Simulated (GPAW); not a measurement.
## Near-edge structure at the Cl K edge of CdCl2 (R-3m)

Aim: the near-edge shape at the Cl K edge of CdCl2 (R-3m), and what the core hole does to it.

Method: X-ray absorption from dipole matrix elements to empty bands, plane-wave PAW LDA, in GPAW 26.7.0.

The database entry behind the starting cell has ideal inner coordinates that were not refined, so it need not match the best structure at ambient conditions.

### 1. The structure

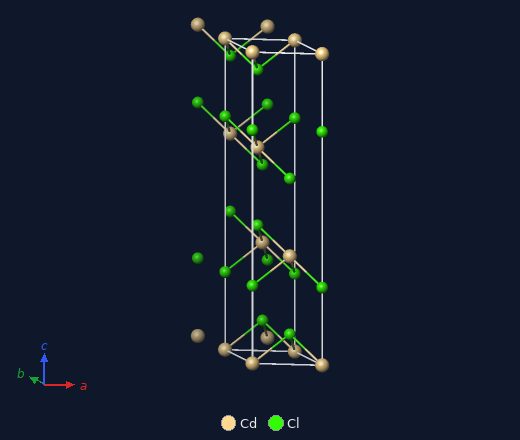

The starting structure, seen slightly off an axis (cadmium orange, chlorine green). 1×2×1 cells are drawn. This picture shows the conventional cell, with its axes. Bonds to atoms that aren't drawn are left out. Some periodic images of atoms are drawn too.

Coordinates:

```
Cd Cl
1.0
     1.92500    1.11140    5.82000
    -1.92500    1.11140    5.82000
     0.00000   -2.22280    5.82000
Cd Cl
1 2
Direct
  0.00000 0.00000 0.00000
  0.75000 0.75000 0.75000
  0.25000 0.25000 0.25000
```

### 2. The field without a hole

A plain self-consistent run shows whether there is a gap, which decides the set-up of the core-hole run.

scf.py

```python
import numpy as np
from ase import Atoms
from ase.parallel import parprint, paropen
from gpaw import GPAW, PW, FermiDirac, Mixer, MixerDif, setup_paths
from gpaw.test import gen
setup_paths.insert(0, '.')
gen('Cl', name='nch1s', xcname='LDA', corehole=(1, 0, 0), write_xml=True)
from gpaw.mpi import world
world.barrier()

atoms = Atoms('CdCl2',
    cell=[[1.925, 1.11139927, 5.82],
     [-1.925, 1.11139927, 5.82],
     [0, -2.22279854, 5.82]],
    scaled_positions=[[0, 0, 0],
     [0.75, 0.75, 0.75],
     [0.25, 0.25, 0.25]],
    pbc=True)
atoms.calc = calc = GPAW(legacy_gpaw=True, mode=PW(430), xc='LDA', setups={1: 'nch1s'},
    kpts={'size': (8, 8, 8), 'gamma': True}, occupations=FermiDirac(0.05),
    charge=0, mixer=Mixer(0.1, 5, 50), maxiter=150,
    convergence={'density': 0.0001}, txt='scf.txt')
energy = atoms.get_potential_energy() + calc.get_reference_energy()
ef = calc.get_fermi_level()
out = dict(energy=energy, fermi=ef, forces=atoms.get_forces().tolist())
parprint(f'all-electron energy {energy:.4f} eV, Fermi level {ef:.4f} eV')
ev = np.array([[calc.get_eigenvalues(k, s) for k in range(len(calc.get_ibz_k_points()))] for s in range(calc.get_number_of_spins())])
out['homo'], out['lumo'], out['counts'] = ev[ev < ef].max(), ev[ev > ef].min(), sorted(set((ev < ef).sum((0, 2)).tolist()))
out['filled'] = (ev[:, 0] < ef).sum(1).tolist()
import json
with paropen('out.json', 'w') as f:
    json.dump(out, f)
```

Run with:

```
OMP_NUM_THREADS=1 mpirun -n 4 gpaw python scf.py
```

Numbers of over 12 decimals in the logs are rounded to 6 here.

Log:

```text
Input parameters:
  convergence: {density: 0.0001}
  kpts: {gamma: True,
         size: (8, 8, 8)}
  maxiter: 150
  mixer: {backend: pulay,
          beta: 0.1,
          method: separate,
          nmaxold: 5,
          weight: 50}
  mode: {ecut: 430.0,
         name: pw}
  occupations: {fixmagmom: False,
                name: fermi-dirac,
                width: 0.05}
  setups: {1: nch1s}

Initialize ...

[... PAW data sets ...]

Reference energy: -177074.225922  # eV

Spin-paired calculation

[... convergence settings ...]
Symmetries present (total): 2
  [... symmetry matrices ...]

512 k-points: 8 x 8 x 8 Monkhorst-Pack grid + [1/16,1/16,1/16]
150 k-points in the irreducible part of the Brillouin zone
       k-points in crystal coordinates                weights
   0:     0.00000000    0.00000000    0.00000000          1/512
   1:     0.00000000    0.00000000    0.12500000          2/512
   2:     0.00000000    0.00000000    0.25000000          2/512
   3:     0.00000000    0.00000000    0.37500000          2/512
   4:     0.00000000    0.00000000    0.50000000          1/512
   5:     0.12500000   -0.12500000    0.00000000          2/512
   6:     0.12500000   -0.12500000    0.12500000          4/512
   7:     0.12500000   -0.12500000    0.25000000          4/512
   8:     0.12500000   -0.12500000    0.37500000          4/512
   9:     0.12500000   -0.12500000    0.50000000          2/512
          ...
 149:     0.50000000    0.50000000    0.50000000          1/512

Wave functions: Plane wave expansion
  Cutoff energy: 430.000 eV
  Number of coefficients (min, max): 1490, 1540
  Pulay-stress correction: 0.000000 eV/Ang^3 (de/decut=0.000000)
  Using FFTW library
  Wavefunction extrapolation:
    Improved wavefunction reuse through dual PAW basis

Occupation numbers: Fermi-Dirac:
  width: 0.0500  # eV

Eigensolver
   Davidson(niter=2)

Densities:
  Coarse grid: 30*30*30 grid
  Fine grid: 60*60*60 grid
  Total Charge: 0.000000

Density mixing:
  Method: separate
  Backend: pulay
  Linear mixing parameter: 0.1
  old densities: 5
  Width of damping distribution: 1.1
  Damping of long wavelength oscillations: 50

[... Hamiltonian set-up ...]
Number of atoms: 3
Number of atomic orbitals: 17
Number of bands in calculation: 17
Number of valence electrons: 26
Bands to converge: occupied

... initialized

Initializing position-dependent things.

Density initialized from atomic densities
Creating initial wave functions:
  17 bands from LCAO basis set

       Cl

       Cl

       Cd

Atomic positions and initial magnetic moments

Positions:
   0 Cd     0.000000    0.000000    0.000000    ( 0.0000,  0.0000,  0.0000)
   1 Cl     0.000000    0.000000   13.095000    ( 0.0000,  0.0000,  0.0000)
   2 Cl     0.000000    0.000000    4.365000    ( 0.0000,  0.0000,  0.0000)

Unit cell:
           periodic     x           y           z      points  spacing
  1. axis:    yes    1.925000    1.111399    5.820000    30     0.1092
  2. axis:    yes   -1.925000    1.111399    5.820000    30     0.1092
  3. axis:    yes    0.000000   -2.222799    5.820000    30     0.1092

  Lengths:   6.230027   6.230027   6.230027
  Angles:   35.996439  35.996439  35.996439

Effective grid spacing dv^(1/3) = 0.1404

iter:   1    -9.861386
iter:   2    -9.625247   -1.58  -1.22
iter:   3    -9.315380   -1.35  -1.31
iter:   4    -9.298956   -2.78  -1.62
iter:   5    -9.288782   -2.36  -1.75
iter:   6    -9.286018c  -4.09  -2.29
iter:   7    -9.297072c  -3.24  -2.32
iter:   8    -9.280052   -2.64  -2.10
iter:   9    -9.280185   -4.09  -3.01
iter:  10    -9.280133c  -4.54  -3.20
iter:  11    -9.280131c  -5.85  -3.71
iter:  12    -9.280130c  -7.13  -3.77
iter:  13    -9.280130c  -6.57  -3.81
iter:  14    -9.280130c  -7.86c -4.30c

Converged after 14 iterations.

Dipole moment: (0.000000, 0.000000, -0.000000) |e|*Ang

Energy contributions relative to reference atoms: (reference = -177074.225922)

Kinetic:        +16.573278
Potential:      -15.271034
External:        +0.000000
XC:             -10.643356
Entropy (-ST):   -0.000000
Local:           +0.060980
SIC:             +0.000000
--------------------------
Free energy:     -9.280130
Extrapolated:    -9.280130

Showing only first 2 kpts
 Kpt  Band  Eigenvalues  Occupancy
  0    11      0.93831    2.00000
  0    12      0.93936    2.00000
  0    13      4.23470    0.00000
  0    14      6.96312    0.00000

  1    11      0.89926    2.00000
  1    12      0.99331    2.00000
  1    13      4.78624    0.00000
  1    14      7.47662    0.00000

Fermi level: 2.52820

Gap: 3.071 eV
Transition (v -> c):
  (s=0, k=145, n=12, [0.50, 0.50, 0.00]) -> (s=0, k=0, n=13, [0.00, 0.00, 0.00])
Direct/indirect transitions are different
Direct gap: 3.295 eV
Transition at: (s=0, k=0, n=12, [0.00, 0.00, 0.00])

Forces in eV/Ang:
  0 Cd    0.00000   -0.00000    0.00000
  1 Cl    0.00000   -0.00000   -0.48851
  2 Cl    0.00000    0.00000    0.48851
Scalar-relativistic atomic LDA calculation for Cl (Chlorine, Z=17)
Core hole in 1s state (1s occupation: 2.0)
450 radial gridpoints.
|------------------------------------------------|
|------------------------------------------------|
[... the atom generator's iteration count ...]

Energy contributions:
-------------------------
Kinetic:     +461.711596
XC:           -26.712365
Potential:   -895.068763
-------------------------
Total:       -460.069532

state      eigenvalue         ekin         rmax
-----------------------------------------------
1s^2.0 :  -100.742161   137.761138        0.060
2s^2.0 :    -9.249220    21.499282        0.363
2p^6.0 :    -7.042117    20.643037        0.301
3s^2.0 :    -0.760282     3.449200        1.278
3p^5.0 :    -0.319739     2.486826        1.424
-----------------------------------------------
(units: Bohr and Hartree)

Generating PAW setup
Kinetic energy of the core from tauc = 443.785911
Cutoffs:
rc(s)=1.500
rc(p)=1.500
rc(d)=1.500
rc(vbar)=1.350
rc(comp)=1.500
rc(nct)=1.500

Kinetic energy of the core states: 442.379064
Charge: 0.0
Core electrons: 10.0
Valence electrons: 7.0
Pseudo-core charge: 0.174518
Shape function alpha=4.444
Pseudo-electron charge 7.502891
state    eigenvalue         norm
--------------------------------
3s(2) :    -0.760282     1.143215
*s    :     0.239718
3p(5) :    -0.319739     1.008389
*p    :     0.680261
*d    :     0.000000
--------------------------------

Diagonalizing with gridspacing h=0.050

state   all-electron     PAW
-------------------------------
3s:      -0.760282    -0.760987
3p:      -0.319739    -0.320416
*d:                    0.046341
*f:                    0.076040
-------------------------------
all-electron energy -177083.5061 eV, Fermi level 2.5282 eV
```

Wall time 30 s (4 MPI ranks of Arm Neoverse V2, shared host); peak memory 0.22 GiB; 2 min of CPU time.

The mesh shows a gap of 3.07 eV, so the hole is first treated in a charged cell, without the excited electron.

### 3. Spectrum without a core hole, Cl atom 2

This cheap baseline ignores the attraction of the hole: it shows the absorber's empty states as they are in the ground state. The data set with a hole of occupation 0 only carries the core orbital.

The absorber has 3 Cd at 2.66 Å (pyramidal, site symmetry 3m).

xas.py

```python
import numpy as np
from ase import Atoms
from ase.parallel import parprint, paropen
from gpaw import GPAW, PW, FermiDirac, Mixer, MixerDif, setup_paths
from gpaw.test import gen
setup_paths.insert(0, '.')
gen('Cl', name='nch1s', xcname='LDA', corehole=(1, 0, 0), write_xml=True)
from gpaw.mpi import world
world.barrier()

atoms = Atoms('CdCl2',
    cell=[[1.925, 1.11139927, 5.82],
     [-1.925, 1.11139927, 5.82],
     [0, -2.22279854, 5.82]],
    scaled_positions=[[0, 0, 0],
     [0.75, 0.75, 0.75],
     [0.25, 0.25, 0.25]],
    pbc=True)
atoms.calc = calc = GPAW(legacy_gpaw=True, mode=PW(430), xc='LDA', setups={1: 'nch1s'},
    kpts={'size': (8, 8, 8), 'gamma': True}, occupations=FermiDirac(0.02),
    charge=0, mixer=Mixer(0.1, 5, 50), maxiter=150,
    convergence={'density': 0.0001}, txt='scf.txt')
energy = atoms.get_potential_energy() + calc.get_reference_energy()
ef = calc.get_fermi_level()
out = dict(energy=energy, fermi=ef, forces=atoms.get_forces().tolist())
parprint(f'all-electron energy {energy:.4f} eV, Fermi level {ef:.4f} eV')
ev = np.array([[calc.get_eigenvalues(k, s) for k in range(len(calc.get_ibz_k_points()))] for s in range(calc.get_number_of_spins())])
out['homo'], out['lumo'], out['counts'] = ev[ev < ef].max(), ev[ev > ef].min(), sorted(set((ev < ef).sum((0, 2)).tolist()))
out['filled'] = (ev[:, 0] < ef).sum(1).tolist()

from ase.units import Ha
from gpaw.xas import dipole_matrix_elements
nb = int(calc.get_number_of_electrons() / 2) + 48
top, nb = nb, nb + 8 + nb // 12
nscf = calc.fixed_density(kpts={'size': (7, 7, 7), 'gamma': True}, nbands=nb,
    convergence={'bands': top, 'eigenstates': 1e-5}, maxiter=60, txt='nscf.txt')
cell = atoms.cell.array
ops = [cell.T @ U.T @ np.linalg.inv(cell.T) for U in nscf.wfs.kd.symmetry.op_scc]
filled = [13]  # bands filled in the ground state, by spin
E = np.arange(-25, 34, 0.1)
fwhm = np.interp(E, [4, 25], [0.9, 3.5])
Y, X, zero, highest = 0, 0, 1e9, 1e9
for spin in range(nscf.get_number_of_spins()):
    wfs = nscf.wfs
    A = dipole_matrix_elements(wfs.setups[1])
    eps = np.zeros((wfs.kd.nibzkpts, nb))
    d = np.zeros((3, A.shape[1], wfs.kd.nibzkpts, nb), complex)
    for kpt in wfs.kpt_u:
        if kpt.s == spin and 1 in kpt.P_ani:
            eps[kpt.k] = kpt.eps_n * Ha
            d[:, :, kpt.k] = (kpt.weight * wfs.nspins / 2) ** 0.5 * np.inner(A, kpt.P_ani[1])
    world.sum(eps)
    world.sum(d)
    T = np.einsum('amkn,bmkn->abkn', d, d.conj()).real
    T = sum(np.einsum('ai,ijkn,bj->abkn', R, T, R) for R in ops) / len(ops)
    empty = np.ones_like(eps, bool) & (np.arange(nb) >= filled[spin])
    zero, highest = min(zero, eps[empty].min()), min(highest, eps[:, top - 1].min())
    lines = [(eps, T, empty)] if spin == 0 else lines + [(eps, T, empty)]
for eps, T, empty in lines:
    f = np.einsum('aakn->akn', T).reshape(3, -1)
    x = eps.ravel() - zero
    w = np.interp(x, E, fwhm) / 2.35482
    g = np.exp(-0.5 * ((E[:, None] - x) / w) ** 2) / (w * (2 * np.pi) ** 0.5)
    Y = Y + (f * empty.ravel()) @ g.T
    X = X + (f * ~empty.ravel()) @ g.T
out.update(E=E.round(2).tolist(), xas=Y.tolist(), xes=X.tolist(), zero=zero, valid=highest - zero, nk=len(eps), nb=nb)
for i in range(0, len(E), 10):
    parprint(f'{E[i]:7.2f}', *(f'{v:10.3e}' for v in Y[:, i]))
import json
with paropen('out.json', 'w') as f:
    json.dump(out, f)
```

Run with:

```
OMP_NUM_THREADS=1 mpirun -n 4 gpaw python xas.py
```

Log:

```text
Input parameters:
  convergence: {density: 0.0001}
  kpts: {gamma: True,
         size: (8, 8, 8)}
  maxiter: 150
  mixer: {backend: pulay,
          beta: 0.1,
          method: separate,
          nmaxold: 5,
          weight: 50}
  mode: {ecut: 430.0,
         name: pw}
  occupations: {fixmagmom: False,
                name: fermi-dirac,
                width: 0.02}
  setups: {1: nch1s}

Initialize ...

[...]
*p    :     0.680261
*d    :     0.000000
--------------------------------

Diagonalizing with gridspacing h=0.050

state   all-electron     PAW
-------------------------------
3s:      -0.760282    -0.760987
3p:      -0.319739    -0.320416
*d:                    0.046341
*f:                    0.076040
-------------------------------
all-electron energy -177083.5061 eV, Fermi level 2.5282 eV
[...]
32.00  2.243e-06  2.243e-06  2.620e-06
  33.00  2.185e-06  2.185e-06  2.486e-06
[key lines of the parts left out:]
Converged after 14 iterations.
Dipole moment: (0.000000, 0.000000, -0.000000) |e|*Ang
Free energy:     -9.280130
Fermi level: 2.52820
```

The job ended after 88 s (4 MPI ranks; peak memory 0.36 GiB).

The Cl K spectrum, Cl atom 2, no core hole (energy from the lowest empty level; intensity scaled to a mean of 1 over the first 20 eV; polarised curves are means over the symmetry-equivalent atoms):

```tsv
E (eV)	isotropic	ε ⊥ c	ε ∥ c
-2.0	0.00	0.00	0.00
-0.5	0.00	0.00	0.01
1.0	1.28	1.26	1.32
2.5	0.26	0.33	0.12
4.0	0.73	0.59	1.01
5.5	1.65	2.03	0.90
7.0	2.02	2.01	2.03
8.5	0.88	0.68	1.28
10.0	0.55	0.50	0.66
11.5	0.61	0.54	0.75
13.0	0.56	0.56	0.58
14.5	0.74	0.81	0.60
16.0	1.05	1.13	0.89
17.5	1.22	1.22	1.23
19.0	1.09	1.04	1.17
20.5	0.94	0.93	0.95
22.0	0.93	0.91	0.98
23.5	0.90	0.86	0.97
25.0	0.90	0.91	0.88
26.5	1.02	1.08	0.90
28.0	1.15	1.24	0.97
29.5	1.20	1.26	1.08
31.0	1.16	1.12	1.22
```

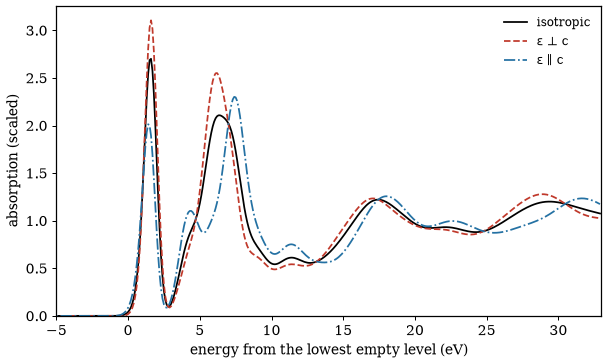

The Cl K edge, Cl atom 2, no core hole: main maxima at 1.6, 6.4 and 17.4 eV.

Main maxima below 24 eV (height): 1.6 eV (2.70), 6.4 eV (2.11), 11.4 eV (0.61) and 17.4 eV (1.22). A K edge sees empty p states on the absorber.

The same matrix elements for filled bands give the Cl K emission of Cl atom 2 (ground-state approximation; energy from the lowest empty level, largest value 1):

```tsv
E (eV)	emission
-24.0	0.00
-22.5	0.00
-21.0	0.00
-19.5	0.00
-18.0	0.00
-16.5	0.00
-15.0	0.00
-13.5	0.00
-12.0	0.00
-10.5	0.00
-9.0	0.04
-7.5	0.01
-6.0	0.31
-4.5	0.74
-3.0	0.58
-1.5	0.00
0.0	0.00
1.5	0.00
3.0	0.00
```

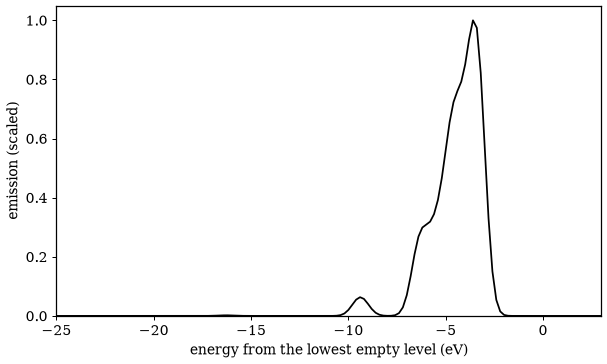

X-ray emission from the filled bands.

Emission maxima: -9.4 eV (0.06) and -3.6 eV (1.00).

### 4. Supercell without a hole, the energy reference

The photon energy needs a difference of total energies, so the cell and mesh of the coming hole run are first run without a hole.

scf.py, as its differences from that of step 2:

```diff
@@ -10,12 +10,21 @@
 
-atoms = Atoms('CdCl2',
-    cell=[[1.925, 1.11139927, 5.82],
-     [-1.925, 1.11139927, 5.82],
-     [0, -2.22279854, 5.82]],
+atoms = Atoms('Cd4Cl8',
+    cell=[[3.85, -2.22279854, 5.82],
+     [-3.85, -2.22279854, 5.82],
+     [0, -4.44559707, -5.82]],
     scaled_positions=[[0, 0, 0],
+     [0.5, 0.5, 0],
+     [0, 0.5, 0.5],
+     [0.5, 0, 0.5],
+     [0.75, 0.75, 0.25],
+     [0.25, 0.25, 0.25],
+     [0.75, 0.25, 0.75],
+     [0.25, 0.75, 0.75],
+     [0.25, 0.25, 0.75],
      [0.75, 0.75, 0.75],
-     [0.25, 0.25, 0.25]],
+     [0.25, 0.75, 0.25],
+     [0.75, 0.25, 0.25]],
     pbc=True)
-atoms.calc = calc = GPAW(legacy_gpaw=True, mode=PW(430), xc='LDA', setups={1: 'nch1s'},
-    kpts={'size': (8, 8, 8), 'gamma': True}, occupations=FermiDirac(0.05),
+atoms.calc = calc = GPAW(legacy_gpaw=True, mode=PW(430), xc='LDA', setups={4: 'nch1s'},
+    kpts={'size': (3, 3, 3), 'gamma': True}, occupations=FermiDirac(0.02),
     charge=0, mixer=Mixer(0.1, 5, 50), maxiter=150,
```

Run with:

```
OMP_NUM_THREADS=1 mpirun -n 4 gpaw python scf.py
```

Log:

```text
Input parameters:
  convergence: {density: 0.0001}
  kpts: {gamma: True,
         size: (3, 3, 3)}
  maxiter: 150
  mixer: {backend: pulay,
          beta: 0.1,
          method: separate,
          nmaxold: 5,
          weight: 50}
  mode: {ecut: 430.0,
         name: pw}
  occupations: {fixmagmom: False,
                name: fermi-dirac,
                width: 0.02}
  setups: {4: nch1s}

Initialize ...

[...]
3s(2) :    -0.760282     1.143215
*s    :     0.239718
3p(5) :    -0.319739     1.008389
*p    :     0.680261
*d    :     0.000000
--------------------------------

Diagonalizing with gridspacing h=0.050

state   all-electron     PAW
-------------------------------
3s:      -0.760282    -0.760987
3p:      -0.319739    -0.320416
*d:                    0.046341
*f:                    0.076040
-------------------------------
all-electron energy -708334.0224 eV, Fermi level 2.5264 eV
[key lines of the parts left out:]
Converged after 17 iterations.
Dipole moment: (0.000000, 0.000000, 0.000000) |e|*Ang
Free energy:    -37.118753
Fermi level: 2.52643
```

Elapsed: 30 s, on 4 MPI ranks; peak memory 0.25 GiB.

Reference energy: -708334.022 eV with the cores included.

(Continued in part 2 of 3.)

[Banner, clock and machine lines of the logs are left out without a mark of their own.]

[Logs are printed without paths, hosts, clocks, repeated set-up lines and the standing remarks that a program may print on its own settings, such as how far it seeks lower states.]

[Hosts, paths, dates, database ids (printed as entryN), source tags and the programs' standing remarks are cut or masked in the printed files.]

[Lists of maxima count a maximum above −3 eV only where it reaches 4 % of the highest in the window and stands out from its surroundings by 2 % of it (1.5 % where it reaches 55 %); shoulders and weaker maxima are passed over, and of the rest the first, up to two pre-edge ones and the few strongest are named.]
